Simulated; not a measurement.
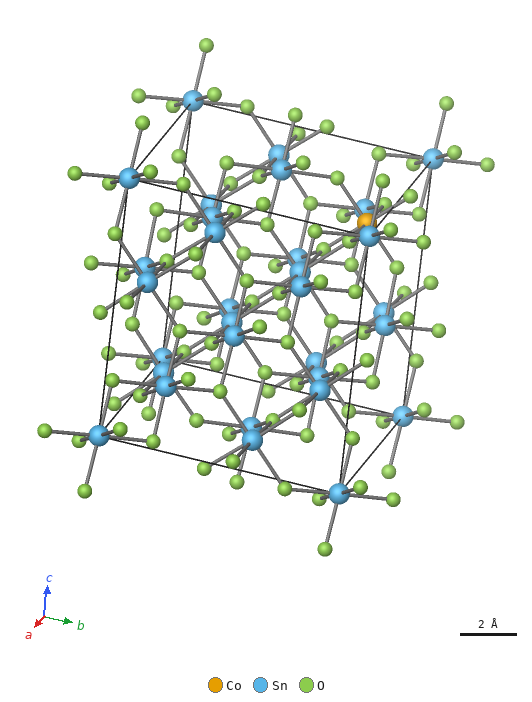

*The starting structure (ball-and-stick view of the cell of the calculation, seen slightly off an axis; bonded neighbours outside the cell are drawn too). An atom can appear more than once, as a periodic image.*

Near neighbours in the periodic cell (some may lie outside the picture): Co has 6 O at 1.92 to 1.94 Å; Sn has 6 O at 2.07 to 2.18 Å; O has 1 Co at 1.92 to 1.94 Å and 2 Sn at 2.14 to 2.18 Å; O has 3 Sn at 2.07 to 2.16 Å.

**CoSn₁₅O₃₂ (charge +1): geometry relaxation (part 1 of 4)**

System: CoSn₁₅O₃₂ (defect cell, 48 atoms in the cell, total charge +1).
Method: DFT PBE, scalar-relativistic, plane waves, PAW, spin-polarised.

The structure derives from a Materials Project entry. It belongs to a series of runs on one base structure; here: Co on a Sn site (a), charge +1, atoms relaxed at the host's cell, started again with a moment of 4 μB.

## Input file
```yaml
crystal:
  lattice:
    - [4.8265176762, 4.8283676354, 6.4763332752]
    - [4.8265176762, -4.8283676354, -6.4763332752]
    - [-4.8265176762, 4.8283676354, -6.4763332752]
  atoms:
    - { symbol: Co, position: [0.5, 0.875, 0.875], spin: 4.0 }
    - { symbol: Sn, position: [0.5, 0.6275239428, 0.6275239428] }
    - { symbol: Sn, position: [0.5, 0.375, 0.375] }
    - { symbol: Sn, position: [0.5, 0.1224760572, 0.1224760572] }
    - { symbol: Sn, position: [0.0, 0.375, 0.875] }
    - { symbol: Sn, position: [0.0, 0.1249995551, 0.6249995551] }
    - { symbol: Sn, position: [0.0, 0.875, 0.375] }
    - { symbol: Sn, position: [0.0, 0.6250004449, 0.1250004449] }
    - { symbol: Sn, position: [-0.0002679239, 0.7484578333, 0.7484595212] }
    - { symbol: Sn, position: [-0.0002679239, 0.501272555, 0.5012742428] }
    - { symbol: Sn, position: [0.0002679239, 0.248727445, 0.2487257572] }
    - { symbol: Sn, position: [0.0002679239, 0.0015421667, 0.0015404788] }
    - { symbol: Sn, position: [0.4999994319, 0.246283909, 0.753645562] }
    - { symbol: Sn, position: [0.4999994319, -0.0036461301, 0.5037155229] }
    - { symbol: Sn, position: [0.5000005681, 0.7536461301, 0.2462844771] }
    - { symbol: Sn, position: [0.5000005681, 0.503716091, -0.003645562] }
    - { symbol: O, position: [0.31825389, 0.8970697029, 0.8971183098] }
    - { symbol: O, position: [0.31825389, 0.6711355802, 0.6711841871] }
    - { symbol: O, position: [0.3077338375, 0.4045478991, 0.4045981861] }
    - { symbol: O, position: [0.3077338375, 0.1531356515, 0.1531859384] }
    - { symbol: O, position: [0.8063391888, 0.4005250932, 0.9058239804] }
    - { symbol: O, position: [0.8063391888, 0.1505152084, 0.6558140956] }
    - { symbol: O, position: [0.8063395609, 0.905773217, 0.4005756023] }
    - { symbol: O, position: [0.8063395609, 0.6557639586, 0.1505663439] }
    - { symbol: O, position: [0.4999616217, 0.016992157, 0.7329694647] }
    - { symbol: O, position: [0.4999411092, 0.7771228814, 0.4714831379] }
    - { symbol: O, position: [0.4999489565, 0.5332926564, 0.2166563001] }
    - { symbol: O, position: [0.4999411092, 0.2784579713, 0.9728182278] }
    - { symbol: O, position: [0.9946841742, 0.5253168584, 0.7193673158] }
    - { symbol: O, position: [0.9999700417, 0.2793791265, 0.4705946178] }
    - { symbol: O, position: [1.0051953353, 0.0305747137, 0.2246206216] }
    - { symbol: O, position: [0.9999700417, 0.7793754239, 0.9705909152] }
    - { symbol: O, position: [0.5000383783, 0.733007843, 0.0170305353] }
    - { symbol: O, position: [0.5000588908, 0.4715420287, 0.7771817722] }
    - { symbol: O, position: [0.5000510435, 0.2167073436, 0.5333436999] }
    - { symbol: O, position: [0.5000588908, 0.9728771186, 0.2785168621] }
    - { symbol: O, position: [0.0053158258, 0.2246831416, 0.0306326842] }
    - { symbol: O, position: [2.99583e-05, 0.9706245761, 0.7794090848] }
    - { symbol: O, position: [-0.0051953353, 0.7194252863, 0.5253793784] }
    - { symbol: O, position: [2.99583e-05, 0.4706208735, 0.2794053822] }
    - { symbol: O, position: [0.68174611, 0.0788644198, 0.0788158129] }
    - { symbol: O, position: [0.68174611, 0.8529302971, 0.8528816902] }
    - { symbol: O, position: [0.6922661625, 0.5968643485, 0.5968140616] }
    - { symbol: O, position: [0.6922661625, 0.3454521009, 0.3454018139] }
    - { symbol: O, position: [0.1936608112, 0.5994847916, 0.0941859044] }
    - { symbol: O, position: [0.1936608112, 0.3494749068, 0.8441760196] }
    - { symbol: O, position: [0.1936604391, 0.0942360414, 0.5994336561] }
    - { symbol: O, position: [0.1936604391, 0.844226783, 0.3494243977] }
  host:
    lattice:
      - [4.8265176762, 0.0, 0.0]
      - [0.0, 4.8283676354, 0.0]
      - [0.0, 0.0, 3.2381666376]
    atoms:
      - { symbol: Sn, position: [0.5, 0.5, 0.5] }
      - { symbol: Sn, position: [0.0, 0.0, 0.0] }
      - { symbol: O, position: [0.306496248, 0.3066616298, 0.0] }
      - { symbol: O, position: [0.806496248, 0.1933383702, 0.5] }
      - { symbol: O, position: [0.193503752, 0.8066616298, 0.5] }
      - { symbol: O, position: [0.693503752, 0.6933383702, 0.0] }
total_charge: 1
basis:
  ecutwfc: 420
  xc_grid: 2
kpoints:
  mp_grid: { grid: [2, 2, 2], shift: [0.5, 0.5, 0.5] }
hamiltonian:
  xc: pbe
scf:
  occupations: { method: gaussian, width: 0.01 }
output:
  forces: true
  stress: false
  eigenvalues: true
  populations: true
  charged_corrections:
    defect_position: [0.5, 0.875, 0.875]
    epsilon: [[14.0283, 0.0, 0.0], [0.0, 14.0284, 0.0], [0.0, 0.0, 10.8953]]
  write_density: true
  write_potential: true
  elf: true
  volumetric_format: npy
magnetization:
  spin_polarized: true
relax:
  adjacent_minimum: "off"
  f_tol: 0.025
  max_steps: 45
```

Command:
```bash
dft run input.yaml --threads 4 --pin off --max-ram 10240MiB --backend cpu --events-out ev --progress --plain --runs-dir out
```

## The program's output
```
Warning: where an SCF of this run starts from atoms to list the orders of its open shells, Co (site 0, from 0) starts with 3.00 μB on its 3d shell, in the place of the 4.00 μB that the deck gives it: its open shells can hold no more by Hund's first rule. To start from spheres of the given moment, type scf.initial_density.shell_occupations: []
Engine: dft, x86_64-unknown-linux-gnu
Pseudopotentials: kind: paw
Pseudopotential: Co, paw, valence charge 17, recommended cutoff 420 eV (normal), Co.paw
Pseudopotential: Sn, paw, valence charge 14, recommended cutoff 420 eV (normal), Sn.paw
Pseudopotential: O, paw, valence charge 6, recommended cutoff 420 eV (normal), O.paw
Functional definition: PBE
  parameter kappa = 0.804
  parameter beta = 0.06672455060314922
  exchange = pbe_x(kappa = kappa, mu = beta*pi^2/3)
  correlation = pbe_c(beta = beta)
Crystal: 48 atoms, lattice volume = 603.703 Å³
Basis set: ecut = 420 eV, 11809 PW (Γ), exchange–correlation on 128×128×128 points (8 copies of the dense FFT grid, shifted against one another)
Bands: 259, of which v1, the nominal top of the filled ones, is band 209 counted from 1 (208 counted from 0)
Symmetry: 4 space group operations
Space group: C2/m (ITA 12), of the structure as read, at distance tolerance 8.5e-5 Å
Magnetic group: BNS 12.58 (UNI 65), of the structure as read, at distance tolerance 8.5e-5 Å
k-points: 4 of 8
Non-local potential: Co, projectors of the file, l = 0: 3, l = 1: 2, l = 2: 3, l = 3: 1
Non-local potential: Sn, projectors of the file, l = 0: 2, l = 1: 2, l = 2: 2, l = 3: 2
Non-local potential: O, projectors of the file, l = 0: 2, l = 1: 2, l = 2: 1
PAW form: soft (Blöchl's): semilocal exchange-correlation on the pseudo side does not see the compensation charge
PAW one-centre angular grid: Co, 590 points (default); XC on 64 Gauss nodes
PAW one-centre angular grid: Sn, 590 points (default); XC on 64 Gauss nodes
PAW one-centre angular grid: O, 110 points (default); XC on 64 Gauss nodes
Initial density: superposition of atomic densities (chi_scale 0.1, normalization cell, long waves kept (reshape's long-wave potential 0.01 eV rms))
Starting moments: Σ|m| = 4 μB on 1 of 48 sites
Initial wavefunctions: pseudopotential atomic-orbital guess
Functional: x = pbe(κ = 0.804, μ = 0.2195149727645171), c = pbe(β = 0.06672455060314922)
SCF iter   1: F=—  HF=-113657.503450 eV  |F-HF|=—  |Δ(HF+E_count)|=         —  Δρ=4.95e-2 (↑4.30e-2 ↓4.95e-2)  dr2=3.37e1  dr2_m=1.16e0  M=2.063 μB ∫|m|=2.946 μB  β_m=0.30  ethr=3.10e-3  ⟨swp⟩=5.0  Hψ=7522  notcnv=0  defer=109
Mixer restart at iter 1: flushing history
preconditioner: auto → Resta (q_TF=auto, 2.566 Å⁻¹)  ε∞=3.6  [insulator: Δε(μ)=0.019 eV  Ē_g=19.038 eV  σ=0.010 eV  W_gap=0.81  n_scr=168 (ndim 8)  ℏωp=30.6 eV  f_vac=0.000  D(μ)=16.31/eV (n_scr^D=112)  ε∞_Penn≈3.6]
spin=Collinear: Resta preconditioning applied to the charge; magnetization (m = ρ↑ − ρ↓) channel mixes plain (no charge-response kernel on spin).
SCF iter   2: F=—  HF=-113652.875228 eV  |F-HF|=—  |Δ(HF+E_count)|=    4.63e0  Δρ=3.04e-2 (↑3.04e-2 ↓2.99e-2)  dr2=1.13e1  dr2_m=7.73e-1  M=2.000 μB ∫|m|=2.830 μB  β_m=0.49  ethr=3.10e-3  ⟨swp⟩=2.0  Hψ=4103  notcnv=0  defer=353
SCF iter   3: F=—  HF=-113650.846594 eV  |F-HF|=—  |Δ(HF+E_count)|=    2.03e0  Δρ=2.16e-2 (↑1.01e-2 ↓2.16e-2)  dr2=3.63e0  dr2_m=4.19e-1  M=2.000 μB ∫|m|=2.662 μB  β_m=0.49  ethr=2.70e-3  ⟨swp⟩=2.0  Hψ=3947  notcnv=0  defer=353
SCF iter   4: F=—  HF=-113650.805203 eV  |F-HF|=—  |Δ(HF+E_count)|=   4.14e-2  Δρ=1.11e-2 (↑1.11e-2 ↓3.86e-3)  dr2=5.99e-1  dr2_m=1.66e-1  M=2.000 μB ∫|m|=2.486 μB  β_m=0.52  ethr=8.67e-4  ⟨swp⟩=3.0  Hψ=3982  notcnv=0  defer=349
SCF iter   5: F=—  HF=-113650.860546 eV  |F-HF|=—  |Δ(HF+E_count)|=   5.53e-2  Δρ=4.40e-3 (↑4.40e-3 ↓4.22e-3)  dr2=7.27e-2  dr2_m=8.12e-2  M=2.000 μB ∫|m|=2.392 μB  β_m=0.71  ethr=1.43e-4  ⟨swp⟩=2.5  Hψ=3959  notcnv=0  defer=349
SCF iter   6: F=—  HF=-113650.944702 eV  |F-HF|=—  |Δ(HF+E_count)|=         —  Δρ=6.64e-3 (↑3.17e-3 ↓6.64e-3)  dr2=2.53e-1  dr2_m=8.97e-2  M=2.000 μB ∫|m|=2.255 μB  β_m=0.71  ethr=1.74e-5  ⟨swp⟩=3.0  Hψ=3908  notcnv=0  defer=353
Mixer restart at iter 6: flushing history
SCF iter   7: F=—  HF=-113650.996098 eV  |F-HF|=—  |Δ(HF+E_count)|=   5.14e-2  Δρ=6.23e-3 (↑5.15e-3 ↓6.23e-3)  dr2=5.76e-1  dr2_m=3.72e-2  M=2.000 μB ∫|m|=2.237 μB  β_m=0.57  ethr=1.74e-5  ⟨swp⟩=3.4  Hψ=4327  notcnv=0  defer=353
SCF iter   8: F=—  HF=-113650.917772 eV  |F-HF|=—  |Δ(HF+E_count)|=   7.83e-2  Δρ=2.05e-3 (↑9.61e-4 ↓2.05e-3)  dr2=1.17e-2  dr2_m=1.09e-2  M=2.000 μB ∫|m|=2.232 μB  β_m=0.67  ethr=1.74e-5  ⟨swp⟩=3.0  Hψ=3993  notcnv=0  defer=353
SCF iter   9: F=—  HF=-113650.918319 eV  |F-HF|=—  |Δ(HF+E_count)|=   5.47e-4  Δρ=9.67e-4 (↑9.67e-4 ↓8.71e-4)  dr2=1.36e-2  dr2_m=1.47e-4  M=2.000 μB ∫|m|=2.224 μB  β_m=0.50  ethr=2.81e-6  ⟨swp⟩=2.5  Hψ=3799  notcnv=0  defer=353
SCF iter  10: F=—  HF=-113650.917176 eV  |F-HF|=—  |Δ(HF+E_count)|=   1.14e-3  Δρ=1.64e-4 (↑1.45e-4 ↓1.64e-4)  dr2=1.26e-4  dr2_m=9.85e-5  M=2.000 μB ∫|m|=2.222 μB  β_m=0.55  ethr=2.81e-6  ⟨swp⟩=2.0  Hψ=3830  notcnv=0  defer=353
SCF iter  11: F=—  HF=-113650.917201 eV  |F-HF|=—  |Δ(HF+E_count)|=   2.53e-5  Δρ=6.61e-5 (↑6.61e-5 ↓6.11e-5)  dr2=6.84e-5  dr2_m=4.01e-6  M=2.000 μB ∫|m|=2.220 μB  β_m=0.58  ethr=3.01e-8  ⟨swp⟩=2.1  Hψ=3479  notcnv=0  defer=349
SCF iter  12: F=—  HF=-113650.917219 eV  |F-HF|=—  |Δ(HF+E_count)|=   1.72e-5  Δρ=4.09e-5 (↑1.45e-5 ↓4.09e-5)  dr2=1.09e-5  dr2_m=2.08e-6  M=2.000 μB ∫|m|=2.220 μB  β_m=0.72  ethr=1.64e-8  ⟨swp⟩=2.0  Hψ=3733  notcnv=0  defer=349
SCF iter  13: F=—  HF=-113650.917225 eV  |F-HF|=—  |Δ(HF+E_count)|=   6.04e-6  Δρ=1.38e-5 (↑1.04e-5 ↓1.38e-5)  dr2=2.64e-6  dr2_m=1.85e-7  M=2.000 μB ∫|m|=2.220 μB  β_m=0.70  ethr=2.60e-9  ⟨swp⟩=2.0  Hψ=3744  notcnv=0  defer=349
SCF iter  14: F=-113650.917222 eV  HF=-113650.917225 eV  |F-HF|=3.08e-6  |Δ(HF+E_count)|=   1.89e-7  Δρ=2.04e-5 (↑7.19e-6 ↓2.04e-5)  dr2=3.75e-6  dr2_m=2.98e-7  M=2.000 μB ∫|m|=2.220 μB  ethr=6.32e-10  ⟨swp⟩=16.8  Hψ=18663  notcnv=0
SCF 1 converged in 14 iterations: F = -113650.917222 eV  dr2 = 3.75e-6
  greatest PAW one-centre occupation: 1.001 electrons in one spin orbital (limit 2), on the Co atom at site 0 (counted from 0), in its partial waves of l = 0
relax step   1: F+E_penalty+E_count = -113650.91722175 eV  Δ(F+E_penalty+E_count) = +0.000e0 eV  max|allowed force component| = 1.157e-2 eV/Å  Δτ_max = 0.0000 Å  (14 SCF iters, dr2 threshold 1.56e-5 eV, accepted)
Initial density: handed on by an earlier stage of this run
Starting moments: Σ|m| = 4 μB on 1 of 48 sites; this step starts from the density that it was given
Initial wavefunctions: those handed on with the density
iter 1 solved again at ethr=1.20e-10 eV; its pass at ethr=3.10e-3 eV (dr2=5.03e-7 eV) is discarded
SCF iter   1: F=—  HF=-113650.917225 eV  |F-HF|=—  |Δ(HF+E_count)|=         —  Δρ=6.64e-6 (↑4.48e-6 ↓6.64e-6)  dr2=5.05e-7  dr2_m=4.33e-8  M=2.000 μB ∫|m|=2.220 μB  β_m=0.65  ethr=1.20e-10  ⟨swp⟩=1.0  Hψ=4832  notcnv=0
preconditioner: auto → Resta (q_TF=auto, 2.566 Å⁻¹)  ε∞=3.7  [insulator: Δε(μ)=0.069 eV  Ē_g=18.557 eV  σ=0.010 eV  W_gap=1.00  n_scr=168 (ndim 8)  ℏωp=30.6 eV  f_vac=0.042  D(μ)=0.00/eV (n_scr^D=0)  ε∞_Penn≈3.7]
spin=Collinear: Resta preconditioning applied to the charge; magnetization (m = ρ↑ − ρ↓) channel mixes plain (no charge-response kernel on spin).
SCF iter   2: F=—  HF=-113650.917225 eV  |F-HF|=—  |Δ(HF+E_count)|=   1.11e-7  Δρ=4.22e-6 (↑4.22e-6 ↓4.16e-6)  dr2=2.84e-7  dr2_m=2.72e-8  M=2.000 μB ∫|m|=2.220 μB  β_m=0.42  ethr=1.20e-10  ⟨swp⟩=2.0  Hψ=3744  notcnv=0
SCF iter   3: F=—  HF=-113650.917225 eV  |F-HF|=—  |Δ(HF+E_count)|=   2.90e-8  Δρ=2.41e-6 (↑1.50e-6 ↓2.41e-6)  dr2=4.45e-8  dr2_m=1.51e-8  M=2.000 μB ∫|m|=2.220 μB  β_m=0.62  ethr=6.79e-11  ⟨swp⟩=2.0  Hψ=2702  notcnv=0
SCF iter   4: F=—  HF=-113650.917225 eV  |F-HF|=—  |Δ(HF+E_count)|=   5.69e-8  Δρ=3.29e-6 (↑1.13e-6 ↓3.29e-6)  dr2=1.16e-7  dr2_m=9.73e-9  M=2.000 μB ∫|m|=2.220 μB  β_m=0.50  ethr=1.06e-11  ⟨swp⟩=2.0  Hψ=3109  notcnv=0
SCF iter   5: F=-113650.917225 eV  HF=-113650.917225 eV  |F-HF|=6.13e-9  |Δ(HF+E_count)|=   6.49e-9  Δρ=9.15e-7 (↑5.33e-7 ↓9.15e-7)  dr2=8.95e-9  dr2_m=3.01e-10  M=2.000 μB ∫|m|=2.220 μB  ethr=1.06e-11  ⟨swp⟩=6.0  Hψ=11136  notcnv=0
SCF 2 converged in 5 iterations: F = -113650.917225 eV  dr2 = 8.95e-9
relax step   2: F+E_penalty+E_count = -113650.91722473 eV  Δ(F+E_penalty+E_count) = -2.978e-6 eV  max|allowed force component| = 1.179e-2 eV/Å  Δτ_max = 0.0000 Å  (5 SCF iters, accepted)
```

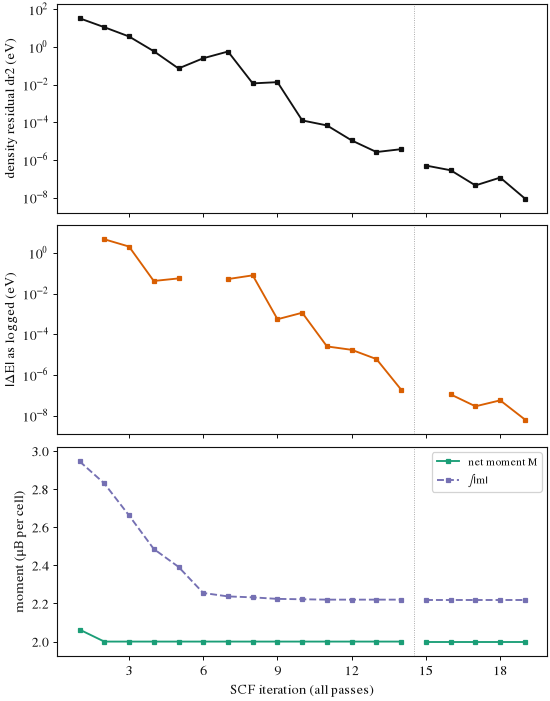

*Convergence of the self-consistent field: density residual dr2, size of the energy change and magnetic moment against the SCF iteration. The dotted lines part the SCF passes of the relaxation: geometry steps, rejected trials and re-solves on a re-selected basis.*

The passes take 14 and 5 iterations. The net moment stays at 2.0 μB per cell.

```
SCF converged after 5 iterations
Magnetization: 2.0000 μB (210.0000 up, 208.0000 down)
Absolute magnetization: 2.2332 μB (∫|ρ↑−ρ↓|, with the PAW one-centre terms)
Spin contamination: 0.0232 ħ² per cell (⟨S²⟩ above its minimum at these occupations)
Per-site moments (μB) at R_I (Å): [(1.1573831895118836, 0.7913744247872135), (-0.0011735883872320248, 0.8608969294077586), (-0.0002316389175270387, 0.8627139815995272), (-0.0011735883872320196, 0.8608969294077584), (-8.393847360849896e-5, 0.8617361756092764), (-9.688671735244998e-6, 0.8623649472047192), (-8.368115774143275e-5, 0.8617318159490127), (-9.688671735198183e-6, 0.8623649472047187), (-0.0004961270414329976, 0.8572574682290776), (-0.0004961270414329708, 0.8572574682290768), (-0.0004961270414329125, 0.8572574682290778), (-0.0004961270414331775, 0.8572574682290773), (-0.00021094291909502786, 0.8534668213502798), (-0.00021094291909509348, 0.8534668213502794), (-0.00021094291909504125, 0.8534668213502798), (-0.00021094291909508982, 0.8534668213502793), (0.10640517141489529, 0.7913744247872146), (0.10640517141489539, 0.7913744247872145), (6.93388053410693e-5, 0.8627139815995272), (6.933880534108437e-5, 0.8627139815995277), (0.006511407352846455, 0.8623657197764356), (0.006511407352846513, 0.8623657197764355), (0.006473218509820647, 0.8623649472047192), (0.006473218509820702, 0.8623649472047195), (0.06873525908823884, 0.7998511040204493), (0.007977103473048157, 0.8534668213502794), (-0.0009456454543535914, 0.8569083092730345), (0.00797710347304818, 0.8534668213502798), (0.005989986654018686, 0.8572582726137173), (8.114156559095841e-5, 0.8637761510212565), (0.006014101520936262, 0.8572574682290773), (8.114156559109601e-5, 0.8637761510212544), (0.06873525908823887, 0.7998511040204491), (0.007977103473048176, 0.8534668213502793), (-0.0009456454543535423, 0.8569083092730344), (0.007977103473048006, 0.8534668213502798), (0.005989986654018647, 0.8572582726137176), (8.114156559087905e-5, 0.8637761510212557), (0.006014101520936307, 0.8572574682290768), (8.11415655909446e-5, 0.8637761510212554), (0.10640517141489544, 0.7913744247872144), (0.10640517141489517, 0.7913744247872135), (6.933880534088744e-5, 0.8627139815995276), (6.933880534090707e-5, 0.8627139815995274), (0.006511407352846551, 0.8623657197764351), (0.006511407352846454, 0.8623657197764355), (0.006473218509820575, 0.8623649472047195), (0.0064732185098205506, 0.8623649472047187)]
Free energy (F): -113650.917225 eV
Harris-Foulkes:  -113650.917225 eV  (|F-HF|=6.13e-9)
Internal energy: -113650.917225 eV  (E = F + TS)
E sigma→0 (E₀):  -113650.917225 eV
Fermi energy:    8.494989 eV
--- Per-component energies (eV) ---
  E_band       = -1674.988669
  E_kinetic    = 8843.726833
  E_local      = -27200.851439  (includes V_loc(G=0)·N_el)
  E_nonlocal   = 1537.428089
  E_hartree    = 13461.475974
  E_xc         = -8188.676802
  E_vxc        = -4582.829534  (∫ρ·V_xc dr)
  E_paw        = -68772.884099  (= ΣΔE_a)
  E_vpaw       = -7195.495716  (= ΣTr[D̂ρ^β])
  E_aug_tail   = 0.078241  (compensation charges beyond the density's cutoff)
  E_ewald      = -33331.214022
  E_smearing   = -0.000000  (= −TS)
  E_closure    = 0.000000  (closes the sum)
  E_deformation_potential = 16.712235  (in the stress; not in F)
  Σ components = -113650.917225   (vs F -113650.917225, Δ=0.00e0)
```

A run of the PBE relaxation behind this (48 atoms in its input) took 2.3 min of wall time on 4 threads of Arm Neoverse V1, with a peak memory of 3.3 GiB. The machine was shared, so the time is rough. The program was a development build.
